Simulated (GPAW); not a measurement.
# AlAs: plasmons and their dispersion

What would EELS show for AlAs at finite q?

Method: DFT, LDA, plane-wave PAW (GPAW data sets), scalar-relativistic, RPA, finite momentum transfer, in GPAW 26.7.0.

### Step 1. Set-up

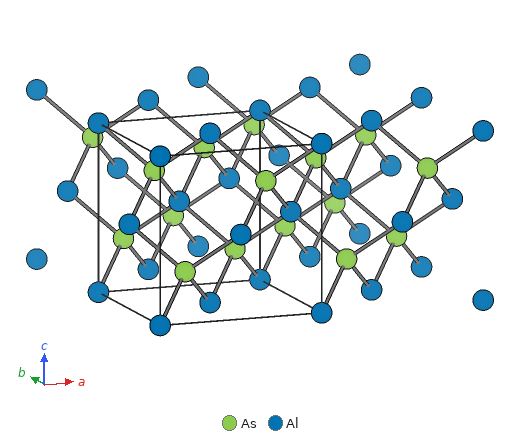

The cell as given, slightly off an axis (arsenic green, aluminium blue). 2×2×1 cells are drawn. This picture shows the conventional cell, with its axes. Bonds to atoms that aren't drawn are left out. Some periodic images of atoms are drawn too.

Structure file:

```xyz
2
Lattice="0.0000 2.8304 2.8304 2.8304 0.0000 2.8304 2.8304 2.8304 0.0000" Properties=species:S:1:pos:R:3 pbc="T T T"
As    4.2456    4.2456    4.2456
Al    0.0000    0.0000    0.0000
```

### Step 2. Bands for the response

At the fixed density, many empty bands are solved on the mesh of the response, since the spectrum sums over them.

This step: DFT, LDA, plane-wave PAW (GPAW data sets), scalar-relativistic, bands at fixed density (GPAW 26.7.0).

The input, nscf.py:

```python
from ase.dft.bandgap import bandgap
from gpaw import GPAW, FermiDirac

calc = GPAW('gs.gpw').fixed_density(kpts={'size': (11, 11, 11), 'gamma': True}, nbands=45, convergence={'bands': 39},
                                    occupations=FermiDirac(0.001), txt='nscf.txt')
print('gap (eV)', bandgap(calc, output=None)[0])
print('direct gap (eV)', bandgap(calc, direct=True, output=None)[0])
print('top band over the Fermi level (eV)', min(calc.get_eigenvalues(kpt=k)[38] for k in range(len(calc.get_ibz_k_points()))) - calc.get_fermi_level())
calc.write('full.gpw', mode='all')
```

Started as:

```sh
$ OMP_NUM_THREADS=1 python nscf.py
```

Numbers of over 12 decimals in the logs are rounded to 6 here.

Output:

```text
Diagonalizing LCAO Hamiltonian
Converting LCAO to pw mode
convergence criteria:
- Maximum integral of absolute [eigenst]ate change: 4e-08 eV^2 / valence electron
maximum number of iterations: 150

SCF iterations
|iter     |      energy | eigst |  dens |
|iter:   1||             | +4.07 |       |
|iter:   2||             | +2.72 |       |
|iter:   3||             | +1.71 |       |
[...]
|iter:  15||             | -6.84 |       |
|iter:  16||             | -7.12 |       |
|iter:  17||             | -7.56c|       |
SCF steps: 17
  __  _  _
 | _ |_)|_||  |
 |__||  | ||/\| - 26.7.0

Versions:
  Python: 3.12.14
  ASE:    3.29.0
  Numpy:  2.5.5
  Scipy:  1.18.1
  Libxc:  7.0.0

Input parameters:
  mode=PW(ecut=500.0),
  convergence={'bands': 39},
  gpts=array([21, 21, 21]),
  kpts=MonkhorstPack(size=(11, 11, 11), gamma=True),
  maxiter=150,
  nbands=45,
  occupations=Occupations(name='fermi-dirac', width=0.001, fixmagmom=False),
  parallel={},
  xc=XC(name='LDA')

--- standard output ---
gap (eV) 1.387249
direct gap (eV) 1.868912
top band over the Fermi level (eV) 38.930091
```

Run time: 2.4 min. Hardware: 1 thread of Arm Neoverse N1, shared host; peak memory 0.19 GiB.

This step gave:

| Property | Result |
| --- | --- |
| gap on the k-mesh | 1.387 eV |
| direct gap on the mesh | 1.869 eV |

### Step 3. Loss at finite momentum

The inverse dielectric function at finite momentum is what electrons and inelastic X-rays measure.

This step: DFT, LDA, plane-wave PAW (GPAW data sets), scalar-relativistic, RPA, finite momentum transfer (GPAW 26.7.0).

The input, eels.py:

```python
import numpy as np
from gpaw.response.df import DielectricFunction

df = DielectricFunction('full.gpw', frequencies={'type': 'nonlinear', 'domega0': 0.03, 'omega2': 8},
                        ecut=50,
                        eta=0.15,
                        nbands=39,
                        txt='df.txt')
for i, q_c in enumerate([[0.0909090909, 0.0000000000, 0.0000000000], [0.1818181818, 0.0000000000, 0.0000000000], [0.2727272727, 0.0000000000, 0.0000000000], [0.3636363636, 0.0000000000, 0.0000000000], [0.4545454545, 0.0000000000, 0.0000000000]]):
    df.get_eels_spectrum(xc='RPA', q_c=np.array(q_c), filename=f'eels_{i}.csv')
```

Started as:

```sh
$ OMP_NUM_THREADS=1 python eels.py
```

Output:

```text
Using integrator: PointIntegrator
NonLinearFrequencyDescriptor(from 0.000 to 55.685 eV, 479 points)
Nonperiodic BCs:  [False False False]
Using integrator: PointIntegrator
NonLinearFrequencyDescriptor(from 0.000 to 55.685 eV, 479 points)
Nonperiodic BCs:  [False False False]

Calculating chi0 body with:
    Ground state adapter containing:
    Number of spins: 1
    Number of kpoints: 1331
    Number of irreducible kpoints: 56
    Number of completely occupied states: 4
    Number of partially occupied states: 4

    Linear response parametrization:
    q_c: [0.0909090909, 0.0, 0.0]
    Number of frequency points: 479
    Planewave cutoff: 50.0
    Number of bands: 39
    Number of planewaves: 36
    Broadening (eta): 0.15

Integrating chi0 body.

Symmetries of q_c:
    Direct symmetries (Uq -> q): 6
    Indirect symmetries (TUq -> q): 0
In total 6 allowed symmetries.

286 groups of equivalent kpoints. 78.512397% reduction.

Integral kind: spectral function
```

It took 1.7 min on 1 thread; peak memory 0.23 GiB.

Read-outs, printed or worked out from the files:

```
centre of weight of the strongest loss peak in the window : 15.86 eV
```

The loss function −Im 1/ε(q,E) has structure finer than the step of the table below, so its rows give means over 5 eV, whole bins alone (the curve runs from 0 to 36 eV). Peaks (eV: height): q = 0.17 Å⁻¹ 15.8: 3.31; q = 0.35 Å⁻¹ 17.0: 3.03; q = 0.52 Å⁻¹ 17.1: 2.88; q = 0.70 Å⁻¹ 17.5: 2.39; q = 0.87 Å⁻¹ 19.8: 2.11.

The momentum lies along (-0.58, 0.58, 0.58). Table of loss function −Im 1/ε(q,E) by energy loss; means over each step:

| energy loss (eV) | q = 0.17 Å⁻¹ | q = 0.35 Å⁻¹ | q = 0.52 Å⁻¹ | q = 0.70 Å⁻¹ | q = 0.87 Å⁻¹ |
| --- | --- | --- | --- | --- | --- |
| 5 | 0.0743 | 0.0665 | 0.0561 | 0.0468 | 0.0411 |
| 10 | 0.351 | 0.333 | 0.311 | 0.277 | 0.251 |
| 15 | 2.36 | 2.15 | 1.78 | 1.34 | 0.961 |
| 20 | 1.03 | 1.16 | 1.38 | 1.61 | 1.68 |
| 25 | 0.324 | 0.349 | 0.385 | 0.442 | 0.554 |
| 30 | 0.123 | 0.116 | 0.115 | 0.125 | 0.146 |

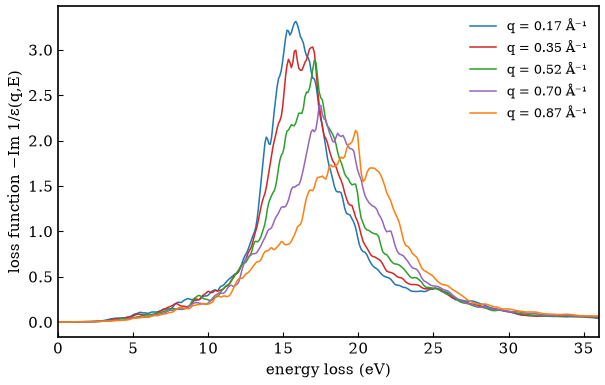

Loss function −Im 1/ε(q,E), plotted against energy loss.

### Step 4. Outcome

```
centre of weight of the strongest loss peak in the window (loss at finite momentum, q = 0.17 per Å) : 15.9 eV
```

**Reading.** At q = 0.17 Å⁻¹ the loss function has distinct maxima near 15.8 eV. Loss at finite momentum: the centre of weight of the main loss peak, taken over the points above half height, moves from 15.9 eV at q = 0.17 Å⁻¹ to 19.4 eV at 0.87 Å⁻¹. Heights and fine structure depend on the k-mesh and the broadening typed. The window ends at 36 eV, and stronger loss can lie above it. Excitons are missing, and the LDA gap sets the onset of loss too low as a rule.

[Machine, clock and banner lines and Python warnings are left out of the logs.]

[Logs are printed without paths, hosts, clocks, repeated set-up lines and the standing remarks that a program may print on its own settings, such as how far it seeks lower states.]

[Hosts, paths, dates, database ids (printed as entryN), source tags and the programs' standing remarks are cut or masked in the printed files.]
